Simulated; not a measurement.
# Structure of ScF₃

ScF₃ (space group Pm3̄m, No. 221), with a = 4.020 Å. Cell and atoms were relaxed with PBEsol.

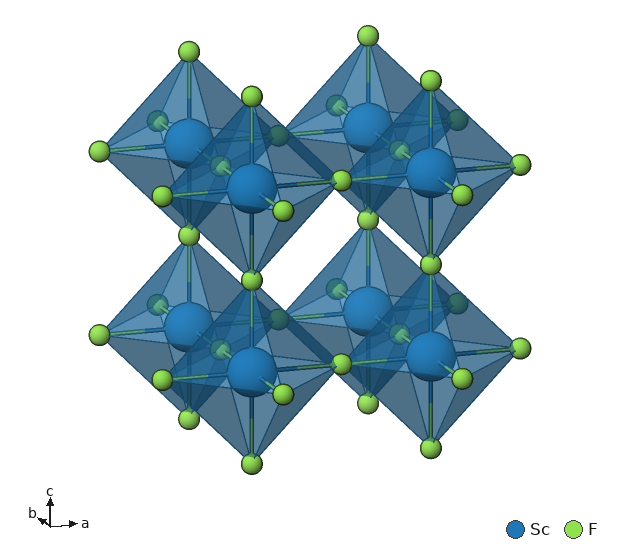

The Sc atoms sit inside the shaded polyhedra. Thin lines mark the conventional cell. Atoms beyond the cell are drawn where they complete the neighbours of those inside.

Each Sc has six F neighbours, 2.01 Å away, at the corners of a regular octahedron. The ScF₆ octahedra share corners with one another. Each F is bound to two Sc. Taken together, the bonds run through the whole crystal in three dimensions.

The conventional cell holds 1 formula unit in 65.0 Å³, which makes a density of 2.60 g/cm³.

Cost of the run (cell relaxation, PBEsol, ScF3, 4 atoms, k-mesh 7×7×7, cutoff 420 eV): 8.9 s of wall time on 8 threads of AMD EPYC 7R43 (Zen 3), shared host.
